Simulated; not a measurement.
ZrS₃: geometry relaxation

- system: ZrS₃ (P2₁/m, 16 atoms in the cell)
- method: DFT PBEsol, scalar-relativistic, plane waves, PAW, no spin polarisation

The structure derives from a Materials Project entry. It belongs to a series of runs on one base structure; here: 4 of 4 Hf sites taken by Zr, cell and atoms relaxed.

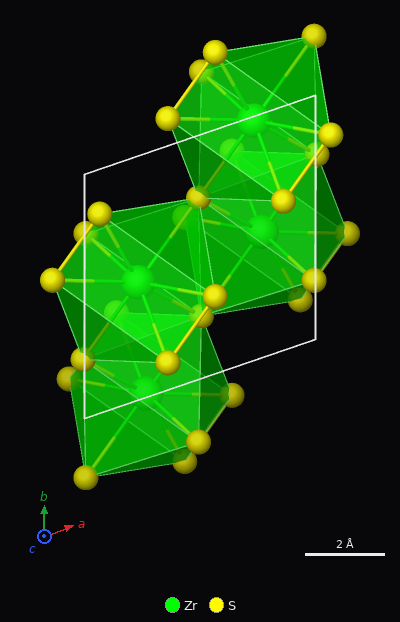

Figure 1. The input geometry (polyhedral view of the cell of the calculation, along the c axis; polyhedra are completed across the faces of the cell). An atom can appear more than once, as a periodic image.

### Summary

- outcome: converged
- space group (tolerance 0.01 Å): P2₁/m (11)
- electrons treated: 120
- free energy: −27153.9695 eV
- Fermi energy: 8.001 eV
- gap on the k-point mesh: 0.92 eV
- pressure: 0.00 GPa
- final volume: 329.98 Å³
- largest force (length of the vector) at the end: 0.004 eV/Å
- final cell: a = 6.226 Å, b = 6.226 Å, c = 9.091 Å, α = 84.19°, β = 84.19°, γ = 70.67°
- hardware: 2 threads of Arm Neoverse V2, 24 GiB of memory available, shared host
- wall time: 70 s (CPU time 2.3 min)
- peak memory: 1.2 GiB

### Input
```yaml
crystal:
  lattice:
    - [-5.079184339, 3.6010136625, -0.0180024996]
    - [-5.079184339, -3.6010136625, -0.0180024996]
    - [-1.1609138012, 0.0, 9.016487359]
  atoms:
    - { symbol: Zr, position: [0.7330539111, 0.9830539111, 0.6524816362] }
    - { symbol: Zr, position: [0.2330539111, 0.4830539111, 0.6524816362] }
    - { symbol: Zr, position: [0.2669460889, 0.0169460889, 0.3475183638] }
    - { symbol: Zr, position: [0.7669460889, 0.5169460889, 0.3475183638] }
    - { symbol: S, position: [0.4338299739, 0.6838299739, 0.175253987] }
    - { symbol: S, position: [0.9338299739, 0.1838299739, 0.175253987] }
    - { symbol: S, position: [0.5661700261, 0.3161700261, 0.824746013] }
    - { symbol: S, position: [0.0661700261, 0.8161700261, 0.824746013] }
    - { symbol: S, position: [0.506078017, 0.256078017, 0.4454207769] }
    - { symbol: S, position: [0.006078017, 0.756078017, 0.4454207769] }
    - { symbol: S, position: [0.493921983, 0.743921983, 0.5545792231] }
    - { symbol: S, position: [0.993921983, 0.243921983, 0.5545792231] }
    - { symbol: S, position: [0.3614461277, 0.1114461277, 0.8247278457] }
    - { symbol: S, position: [0.8614461277, 0.6114461277, 0.8247278457] }
    - { symbol: S, position: [0.6385538723, 0.8885538723, 0.1752721543] }
    - { symbol: S, position: [0.1385538723, 0.3885538723, 0.1752721543] }
basis:
  ecutwfc: 420
kpoints:
  mp_grid: { grid: [6, 6, 4] }
hamiltonian:
  xc: pbesol
scf:
  occupations: { method: gaussian, width: 0.02 }
output:
  forces: true
  stress: true
  eigenvalues: true
relax:
  adjacent_minimum: "off"
  f_tol: 0.015
  max_steps: 60
  cell: { stress_tol: 0.15 }
```

Launch command:
```bash
dft run input.yaml --threads 2 --pin off --max-ram 5120MiB --backend cpu --events-out ev --progress --plain --runs-dir out
```

### What the program printed
```
Engine: dft, aarch64-unknown-linux-gnu
Pseudopotentials: kind: paw
Pseudopotential: Zr, paw, valence charge 12, recommended cutoff 420 eV (normal), Zr.paw
Pseudopotential: S, paw, valence charge 6, recommended cutoff 420 eV (normal), S.paw
Functional definition: PBEsol
  exchange = pbesol_x
  correlation = pbesol_c
Crystal: 16 atoms, lattice volume = 329.977 Å³
Basis set: ecut = 420 eV, 6451 PW (Γ), exchange–correlation on 90×90×128 points (8 copies of the dense FFT grid, shifted against one another)
Bands: 76, of which v1, the nominal top of the filled ones, is band 60 counted from 1 (59 counted from 0)
Symmetry: 8 space group operations
Space group: P21/m (ITA 11), of the structure as read, at distance tolerance 6.9e-5 Å
k-points: 47 of 144
Non-local potential: Zr, projectors of the file, l = 0: 3, l = 1: 2, l = 2: 2, l = 3: 2
Non-local potential: S, projectors of the file, l = 0: 2, l = 1: 2, l = 2: 2
PAW form: soft (Blöchl's): semilocal exchange-correlation on the pseudo side does not see the compensation charge
PAW frozen core: Zr, regenerated for the run's functional, and the local potential with it (the file was generated under x = pbe(κ = 0.804, μ = 0.2195149727645171), c = pbe(β = 0.06672455060314922))
PAW frozen core: S, regenerated for the run's functional, and the local potential with it (the file was generated under x = pbe(κ = 0.804, μ = 0.2195149727645171), c = pbe(β = 0.06672455060314922))
PAW one-centre angular grid: Zr, 590 points (default); XC on 64 Gauss nodes
PAW one-centre angular grid: S, 110 points (default); XC on 64 Gauss nodes
Initial density: superposition of atomic densities (neutral atoms: chi_scale 0, normalization atom), corrected by the library's trained network
Initial wavefunctions: pseudopotential atomic-orbital guess
Functional: x = pbesol(κ = 0.804, μ = 0.12345679012345678), c = pbesol(β = 0.046)
SCF iter   1: F=—  HF=-27154.029903 eV  |F-HF|=—  |Δ(HF+E_count)|=         —  Δρ=7.14e-3  dr2=4.54e-1  ethr=1.77e-3  ⟨swp⟩=6.1  Hψ=14287  notcnv=0  defer=67
preconditioner: auto → Resta (q_TF=auto, 2.305 Å⁻¹)  ε∞=6.2  [insulator: Δε(μ)=0.867 eV  Ē_g=8.439 eV  σ=0.020 eV  W_gap=1.00  n_scr=76 (ndim 8)  ℏωp=19.2 eV  f_vac=0.013  D(μ)=0.00/eV (n_scr^D=0)  ε∞_Penn≈6.2]
SCF iter   2: F=—  HF=-27153.968645 eV  |F-HF|=—  |Δ(HF+E_count)|=   6.13e-2  Δρ=2.60e-3  dr2=2.18e-2  ethr=3.78e-4  ⟨swp⟩=2.3  Hψ=4355  notcnv=0  defer=548
SCF iter   3: F=—  HF=-27153.969076 eV  |F-HF|=—  |Δ(HF+E_count)|=   4.31e-4  Δρ=1.34e-3  dr2=5.79e-3  ethr=1.82e-5  ⟨swp⟩=2.0  Hψ=4201  notcnv=0  defer=548
SCF iter   4: F=—  HF=-27153.969453 eV  |F-HF|=—  |Δ(HF+E_count)|=   3.76e-4  Δρ=1.98e-4  dr2=1.83e-4  ethr=4.83e-6  ⟨swp⟩=2.0  Hψ=4943  notcnv=0  defer=548
SCF iter   5: F=—  HF=-27153.969476 eV  |F-HF|=—  |Δ(HF+E_count)|=   2.32e-5  Δρ=7.28e-5  dr2=1.90e-5  ethr=1.53e-7  ⟨swp⟩=2.1  Hψ=4517  notcnv=0  defer=548
SCF iter   6: F=—  HF=-27153.969466 eV  |F-HF|=—  |Δ(HF+E_count)|=   9.45e-6  Δρ=1.65e-5  dr2=1.34e-6  ethr=1.58e-8  ⟨swp⟩=2.0  Hψ=4898  notcnv=0  defer=548
SCF iter   7: F=-27153.969467 eV  HF=-27153.969467 eV  |F-HF|=3.29e-8  |Δ(HF+E_count)|=   4.20e-7  Δρ=4.11e-6  dr2=8.53e-8  ethr=8.33e-11  ⟨swp⟩=9.8  Hψ=18753  notcnv=0
SCF 1 converged in 7 iterations: F = -27153.969467 eV  dr2 = 8.53e-8
  greatest PAW one-centre occupation: 0.996 electrons in one spin orbital (limit 2), on the Zr atom at site 3 (counted from 0), in its partial waves of l = 0
relax step   1: F+E_penalty+E_count = -27153.96946688 eV  Δ(F+E_penalty+E_count) = +0.000e0 eV  max|allowed force component| = 3.623e-3 eV/Å  Δτ_max = 0.0000 Å  P = +0.001 GPa  Ω = 329.977 Å³  (7 SCF iters, dr2 threshold 1.00e-7 eV, accepted)
Initial density: handed on by an earlier stage of this run
Initial wavefunctions: pseudopotential atomic-orbital guess (no wavefunctions were taken with the density)
iter 1 solved again at ethr=8.87e-8 eV; its pass at ethr=3.10e-3 eV (dr2=1.06e-4 eV) is discarded
SCF iter   1: F=—  HF=-27153.969489 eV  |F-HF|=—  |Δ(HF+E_count)|=         —  Δρ=4.20e-6  dr2=8.92e-8  ethr=8.87e-8  ⟨swp⟩=3.5  Hψ=25581  notcnv=0
preconditioner: auto → Resta (q_TF=auto, 2.305 Å⁻¹)  ε∞=6.1  [insulator: Δε(μ)=0.923 eV  Ē_g=8.507 eV  σ=0.020 eV  W_gap=1.00  n_scr=76 (ndim 8)  ℏωp=19.2 eV  f_vac=0.013  D(μ)=0.00/eV (n_scr^D=0)  ε∞_Penn≈6.1]
SCF iter   2: F=—  HF=-27153.969467 eV  |F-HF|=—  |Δ(HF+E_count)|=   2.22e-5  Δρ=2.71e-6  dr2=4.13e-8  ethr=7.44e-11  ⟨swp⟩=2.4  Hψ=6262  notcnv=0
SCF iter   3: F=—  HF=-27153.969467 eV  |F-HF|=—  |Δ(HF+E_count)|=   2.07e-8  Δρ=1.32e-6  dr2=1.25e-8  ethr=3.44e-11  ⟨swp⟩=2.0  Hψ=4949  notcnv=0
SCF iter   4: F=-27153.969467 eV  HF=-27153.969467 eV  |F-HF|=1.46e-11  |Δ(HF+E_count)|=   7.54e-9  Δρ=3.95e-7  dr2=6.80e-10  ethr=1.20e-12  ⟨swp⟩=3.4  Hψ=14505  notcnv=0
SCF 2 converged in 4 iterations: F = -27153.969467 eV  dr2 = 6.80e-10
relax step   2: F+E_penalty+E_count = -27153.96946690 eV  Δ(F+E_penalty+E_count) = -1.871e-8 eV  max|allowed force component| = 3.613e-3 eV/Å  Δτ_max = 0.0000 Å  P = +0.001 GPa  Ω = 329.977 Å³  stress off target by 8.57e-3 GPa  SCF on the basis re-selected at this cell (its energy is not comparable with the rows above)  (4 SCF iters)
```

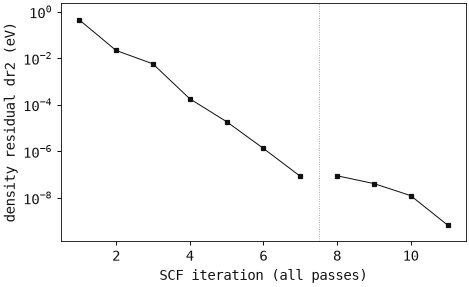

Figure 2. Convergence of the self-consistent field: density residual dr2 against the SCF iteration. The dotted lines part the SCF passes of the relaxation: geometry steps, rejected trials and re-solves on a re-selected basis. The passes take 7 and 4 iterations.

```
basis re-selected at this cell: Δ(F+E_penalty+E_count) = -1.871e-8 eV, ΔP = -0.000 GPa vs the last step (what re-selecting the basis moved, of the pressure what is left beyond the Pulay correction that the steps carried, after the strain that the cell walked since its last selection, with what the two solves' SCF thresholds leave and, on support functions, any second-order correction that the steps lacked; it is no measure of the basis error at this ecutwfc). This SCF's stress stands 8.57e-3 GPa from its target on what of the cell is left free (relax.cell.stress_tol is 1.50e-1 GPa) and its largest allowed force component is 3.61e-3 eV/Å (relax.f_tol is 1.50e-2 eV/Å): within both
SCF converged after 4 iterations
Free energy (F): -27153.969467 eV
Harris-Foulkes:  -27153.969467 eV  (|F-HF|=1.46e-11)
Internal energy: -27153.969467 eV  (E = F + TS)
E sigma→0 (E₀):  -27153.969467 eV
Fermi energy:    8.000865 eV
--- Per-component energies (eV) ---
  E_band       = -589.940033
  E_kinetic    = 2620.414387
  E_local      = -6113.046907  (includes V_loc(G=0)·N_el)
  E_nonlocal   = 664.563708
  E_hartree    = 2219.551044
  E_xc         = -1801.628788
  E_vxc        = -1817.996914  (∫ρ·V_xc dr)
  E_paw        = -18608.039857  (= ΣΔE_a)
  E_vpaw       = -382.976093  (= ΣTr[D̂ρ^β])
  E_aug_tail   = 0.000111  (compensation charges beyond the density's cutoff)
  E_ewald      = -6137.189439
  E_core_change = 1.406273  (= ΣΔE_core)
  E_smearing   = -0.000000  (= −TS)
  E_closure    = -0.000000  (closes the sum)
  Σ components = -27153.969467   (vs F -27153.969467, Δ=0.00e0)
--- Forces (eV/Å), atoms counted from 1 ---
  atom   1  Zr    -0.00009166     0.00000000     0.00001200
  atom   2  Zr    -0.00009166     0.00000000     0.00001200
  atom   3  Zr     0.00009166    -0.00000000    -0.00001200
  atom   4  Zr     0.00009166    -0.00000000    -0.00001200
  atom   5  S     -0.00180671     0.00000000    -0.00055505
  atom   6  S     -0.00180671     0.00000000    -0.00055505
  atom   7  S      0.00180671    -0.00000000     0.00055505
  atom   8  S      0.00180671    -0.00000000     0.00055505
  atom   9  S     -0.00015078     0.00000000     0.00361265
  atom  10  S     -0.00015078     0.00000000     0.00361265
  atom  11  S      0.00015078    -0.00000000    -0.00361265
  atom  12  S      0.00015078    -0.00000000    -0.00361265
  atom  13  S     -0.00180545     0.00000000    -0.00161880
  atom  14  S     -0.00180545     0.00000000    -0.00161880
  atom  15  S      0.00180545    -0.00000000     0.00161880
  atom  16  S      0.00180545    -0.00000000     0.00161880
  max |Σ_I F_I| component: 3.69e-18 eV/Å
--- Stress (GPa, compression-positive) ---
        0.008525      -0.000000      -0.000779
       -0.000000       0.000941       0.000000
       -0.000779       0.000000      -0.005166
  P = ⅓ Tr σ = 0.0014 GPa (0.014 kbar)
--- Band table (eV; the first three rows and the last of 47) ---
  k-point 0: bands = ["-40.9111", "-40.9073", "-40.8956", "-40.8956", "-19.2306", "-19.2306", "-19.1472", "-19.0956", "-19.0617", "-19.0617", "-18.9780", "-18.9653", "-18.9148", "-18.8809", "-18.8799", "-18.8799", "-7.4980", "-7.2149", "-6.8309", "-6.8309", "-4.9616", "-3.9789", "-3.9789", "-3.8174", "-3.2053", "-3.2053", "-2.5135", "-2.4771", "1.6019", "1.9262", "2.4742", "2.4742", "2.8556", "3.0781", "3.1219", "3.5121", "3.5121", "3.9921", "4.0625", "4.0625", "4.1600", "4.4176", "4.4176", "4.7481", "4.7481", "5.0549", "5.5265", "5.5407", "5.5407", "5.9196", "5.9196", "6.5200", "6.5415", "6.5415", "6.9944", "6.9986", "7.0035", "7.1410", "7.4210", "7.4473", "8.5787", "9.0058", "9.1227", "9.1227", "10.7066", "10.7066", "10.9714", "10.9866", "11.0833", "11.0833", "11.3909", "11.6567", "11.6567", "11.6658", "11.6943", "11.7244"]
  k-point 1: bands = ["-40.9111", "-40.9073", "-40.8956", "-40.8956", "-19.2306", "-19.2306", "-19.1471", "-19.0957", "-19.0617", "-19.0617", "-18.9780", "-18.9653", "-18.9148", "-18.8809", "-18.8799", "-18.8799", "-7.4628", "-7.2581", "-6.8309", "-6.8309", "-4.9491", "-3.9788", "-3.9788", "-3.8173", "-3.2048", "-3.2048", "-2.5156", "-2.4750", "1.6497", "1.9362", "2.3988", "2.4209", "2.4209", "3.0842", "3.6072", "3.6072", "3.6093", "4.0069", "4.0910", "4.0910", "4.1365", "4.4163", "4.4163", "4.7107", "4.7107", "5.1143", "5.5128", "5.5128", "5.5522", "5.9399", "5.9399", "6.3320", "6.4860", "6.4860", "6.8717", "7.0016", "7.1326", "7.1351", "7.3988", "7.4183", "8.5058", "9.0909", "9.1266", "9.1266", "10.7435", "10.7435", "10.9761", "10.9857", "11.0750", "11.0750", "11.3338", "11.6085", "11.6732", "11.6941", "11.6941", "11.7074"]
  k-point 2: bands = ["-40.9111", "-40.9073", "-40.8956", "-40.8956", "-19.2306", "-19.2306", "-19.1470", "-19.0958", "-19.0617", "-19.0617", "-18.9780", "-18.9653", "-18.9148", "-18.8809", "-18.8799", "-18.8799", "-7.3965", "-7.3322", "-6.8310", "-6.8310", "-4.9367", "-3.9786", "-3.9786", "-3.8173", "-3.2043", "-3.2043", "-2.5175", "-2.4731", "1.7414", "1.9289", "2.1326", "2.3742", "2.3742", "3.0845", "3.6968", "3.6968", "3.8858", "4.0294", "4.1055", "4.1224", "4.1224", "4.4151", "4.4151", "4.6763", "4.6763", "5.2391", "5.4781", "5.4781", "5.5781", "5.9570", "5.9570", "6.0619", "6.4338", "6.4338", "6.8473", "7.0106", "7.1221", "7.1743", "7.3809", "7.3892", "8.4621", "9.1305", "9.1305", "9.1482", "10.7856", "10.7856", "10.9622", "11.0003", "11.0687", "11.0687", "11.3045", "11.5459", "11.6609", "11.6914", "11.7180", "11.7180"]
  k-point 46: bands = ["-40.9091", "-40.9091", "-40.8957", "-40.8957", "-19.2320", "-19.2320", "-19.1248", "-19.1245", "-19.0606", "-19.0606", "-18.9713", "-18.9713", "-18.9054", "-18.9053", "-18.8706", "-18.8706", "-7.1893", "-7.0650", "-7.0200", "-7.0200", "-4.4263", "-4.4228", "-4.1786", "-4.1786", "-3.4018", "-3.2842", "-2.2884", "-2.2884", "2.1669", "2.1669", "2.5621", "2.5621", "2.6665", "3.0262", "3.6681", "3.6681", "3.7727", "3.7798", "4.1405", "4.2198", "4.5392", "4.5392", "4.5930", "4.5930", "5.1074", "5.1372", "5.5406", "5.6405", "5.6405", "5.6673", "5.8106", "5.8106", "5.8531", "5.8628", "6.4302", "6.6780", "6.6780", "6.9099", "7.2280", "7.2557", "8.7525", "8.9536", "9.1138", "9.2057", "10.4081", "10.4204", "10.8113", "10.8113", "11.0841", "11.0841", "11.3830", "11.4477", "11.5321", "11.5321", "12.1064", "12.2172"]
--- Relaxed structure (1 steps of the walk, 1 accepted, 1 SCFs on fresh bases) ---
  F+E_penalty+E_count = -27153.96946690 eV   max|allowed force component| = 3.613e-3 eV/Å   (the final SCF, on the basis selected at the relaxed cell)
  cell:  # Å, volume = 329.9775 Å³
    - [-5.079184339, 3.6010136625, -0.0180024996]
    - [-5.079184339, -3.6010136625, -0.0180024996]
    - [-1.1609138012, 0.0, 9.016487359]
  atoms:
    - { symbol: Zr, position: [0.7330539110999998, 0.9830539110999998, 0.6524816362] }
    - { symbol: Zr, position: [0.2330539110999999, 0.4830539110999999, 0.6524816362] }
    - { symbol: Zr, position: [0.26694608889999993, 0.01694608889999997, 0.34751836379999995] }
    - { symbol: Zr, position: [0.7669460889, 0.5169460889, 0.3475183638] }
    - { symbol: S, position: [0.4338299738999999, 0.6838299738999999, 0.175253987] }
    - { symbol: S, position: [0.9338299738999999, 0.1838299738999999, 0.175253987] }
    - { symbol: S, position: [0.5661700261, 0.3161700261, 0.8247460129999998] }
    - { symbol: S, position: [0.06617002609999997, 0.8161700261, 0.8247460129999998] }
    - { symbol: S, position: [0.506078017, 0.25607801699999994, 0.44542077690000004] }
    - { symbol: S, position: [0.006078016999999956, 0.756078017, 0.44542077690000004] }
    - { symbol: S, position: [0.493921983, 0.743921983, 0.5545792230999999] }
    - { symbol: S, position: [0.9939219829999998, 0.2439219829999999, 0.5545792230999999] }
    - { symbol: S, position: [0.36144612769999995, 0.11144612770000002, 0.8247278457] }
    - { symbol: S, position: [0.8614461276999998, 0.6114461276999998, 0.8247278456999999] }
    - { symbol: S, position: [0.6385538723, 0.8885538723, 0.1752721543] }
    - { symbol: S, position: [0.1385538723, 0.3885538723, 0.1752721543] }
```

### Trajectory as extended XYZ (Å, eV, eV/Å), 2 frames, from step=1 to step=2
```
16
Lattice="-5.0792 3.6010 -0.0180 -5.0792 -3.6010 -0.0180 -1.1609 0.0000 9.0165" Properties=species:S:1:pos:R:3:forces:R:3 step=1 energy=-27153.96947 pressure_GPa=0.00
Zr   -9.4739   -0.9003    5.8522   -0.0001   0.0000   0.0000
Zr   -4.3947   -0.9003    5.8702   -0.0001   0.0000   0.0000
Zr   -1.8454    0.9003    3.1283    0.0001   0.0000   0.0000
Zr   -6.9246    0.9003    3.1103    0.0001   0.0000   0.0000
S    -5.8803   -0.9003    1.5601   -0.0018   0.0000  -0.0006
S    -5.8803    2.7008    1.5601   -0.0018   0.0000  -0.0006
S    -5.4390    0.9003    7.4204    0.0018   0.0000   0.0006
S    -5.4390   -2.7008    7.4204    0.0018   0.0000   0.0006
S    -4.3882    0.9003    4.0024   -0.0002   0.0000   0.0036
S    -4.3882   -2.7008    4.0024   -0.0002   0.0000   0.0036
S    -6.9311   -0.9003    4.9781    0.0002   0.0000  -0.0036
S    -6.9311    2.7008    4.9781    0.0002   0.0000  -0.0036
S    -3.3593    0.9003    7.4276   -0.0018   0.0000  -0.0016
S    -8.4385    0.9003    7.4096   -0.0018   0.0000  -0.0016
S    -7.9599   -0.9003    1.5528    0.0018   0.0000   0.0016
S    -2.8808   -0.9003    1.5709    0.0018   0.0000   0.0016
16
Lattice="-5.0792 3.6010 -0.0180 -5.0792 -3.6010 -0.0180 -1.1609 0.0000 9.0165" Properties=species:S:1:pos:R:3:forces:R:3 step=2 energy=-27153.96947 pressure_GPa=0.00
Zr   -9.4739   -0.9003    5.8522   -0.0001   0.0000   0.0000
Zr   -4.3947   -0.9003    5.8702   -0.0001   0.0000   0.0000
Zr   -1.8454    0.9003    3.1283    0.0001   0.0000   0.0000
Zr   -6.9246    0.9003    3.1103    0.0001   0.0000   0.0000
S    -5.8803   -0.9003    1.5601   -0.0018   0.0000  -0.0006
S    -5.8803    2.7008    1.5601   -0.0018   0.0000  -0.0006
S    -5.4390    0.9003    7.4204    0.0018   0.0000   0.0006
S    -5.4390   -2.7008    7.4204    0.0018   0.0000   0.0006
S    -4.3882    0.9003    4.0024   -0.0002   0.0000   0.0036
S    -4.3882   -2.7008    4.0024   -0.0002   0.0000   0.0036
S    -6.9311   -0.9003    4.9781    0.0002   0.0000  -0.0036
S    -6.9311    2.7008    4.9781    0.0002   0.0000  -0.0036
S    -3.3593    0.9003    7.4276   -0.0018   0.0000  -0.0016
S    -8.4385    0.9003    7.4096   -0.0018   0.0000  -0.0016
S    -7.9599   -0.9003    1.5528    0.0018   0.0000   0.0016
S    -2.8808   -0.9003    1.5709    0.0018   0.0000   0.0016
```

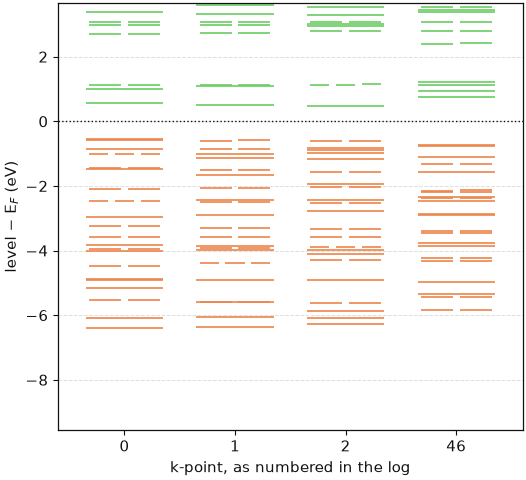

Figure 3. Kohn–Sham levels near the Fermi level (dotted) at the few k-points that the log prints; levels within 0.02 eV of each other stand side by side. Among these points the highest filled and lowest empty levels are 1.01 eV apart; the gap on the full mesh, 0.92 eV, has an edge at a point that isn't printed.
